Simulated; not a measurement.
**C₂H₆: single-point calculation**

C₂H₆, computed with RKS B3LYP-D4/def2-TZVPP.

The geometry comes from this level: PBE0-D4/def2-TZVP.

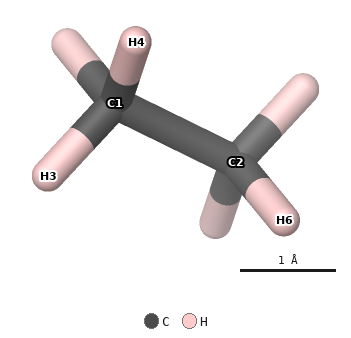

The structure (stick view, seen at a tilt; atoms are numbered from 1 in the order of the input). Bond lengths as drawn: C–C 1.52 Å and C–H 1.09 Å.

### Input
```yaml
crystal:
  periodic: [false, false, false]
  atoms:
    - {symbol: C, position_ang: [0.558713, -0.485633, 1.267948]}
    - {symbol: C, position_ang: [-0.081761, -1.675121, 0.574186]}
    - {symbol: H, position_ang: [0.813365, 0.302269, 0.554973]}
    - {symbol: H, position_ang: [-0.111678, -0.049931, 2.012706]}
    - {symbol: H, position_ang: [1.478974, -0.772207, 1.782703]}
    - {symbol: H, position_ang: [-1.003636, -1.389138, 0.062031]}
    - {symbol: H, position_ang: [-0.333630, -2.464317, 1.286705]}
    - {symbol: H, position_ang: [0.587444, -2.108909, -0.172764]}
basis:
  gaussian: {orbitals: def2-TZVPP}
hamiltonian: {xc: {name: B3LYP}, dispersion: d4}
```

Run as:
```bash
dft run in.yaml --threads 8 --pin off --events-out ev --progress --plain --max-ram 19148MiB
```

### Output
```
Functional definition: B3LYP
  name "B3LYP"
  cite "Stephens, Devlin, Chabalowski & Frisch, J. Phys. Chem. 98, 11623 (1994) doi:10.1021/j100096a001"
  cite "Becke, Phys. Rev. A 38, 3098 (1988) doi:10.1103/PhysRevA.38.3098"
  cite "Lee, Yang & Parr, Phys. Rev. B 37, 785 (1988) doi:10.1103/PhysRevB.37.785"
  cite "Vosko, Wilk & Nusair, Can. J. Phys. 58, 1200 (1980) doi:10.1139/p80-159"
  parameter a0 = 0.2
  parameter ax = 0.72
  parameter ac = 0.81
  exchange = (1 - a0 - ax)*slater_x + ax*b88_x + a0*exact_x
  correlation = (1 - ac)*vwn_rpa_c + ac*lyp_c
714 factors; their error is unknown
mean field evaluation 1: about -2165.0390 eV, gradient 6.0e1 eV
mean field evaluation 2: about -2159.4432 eV, gradient 7.3e1 eV
mean field evaluation 4: about -2173.2875 eV, gradient 7.8e-1 eV
mean field evaluation 8: about -2173.2702 eV, gradient 1.0e-3 eV
mean field -2173.27018296 eV, -79.8662061284 hartree, gradient 5.3e-5 eV, S^2 0.000000; 0 other end points of the search recorded, 0 dependent functions left out
reference -2173.27042073 eV, -79.8662148661 hartree; 9, 9 occupied and 137, 137 virtual orbitals, 714 factors
Total energy: -2173.38729689 eV, -79.8705099858 hartree
```

### Summary

```tsv
quantity	value
outcome	converged
total energy	−2173.3873 eV
mean-field energy	−2173.2704 eV
dispersion energy	−0.1169 eV
SCF solution under orbital rotations	stable
hardware	8 threads of Arm Neoverse V2, 23 GiB of memory available, shared host
peak memory	0.61 GiB
```
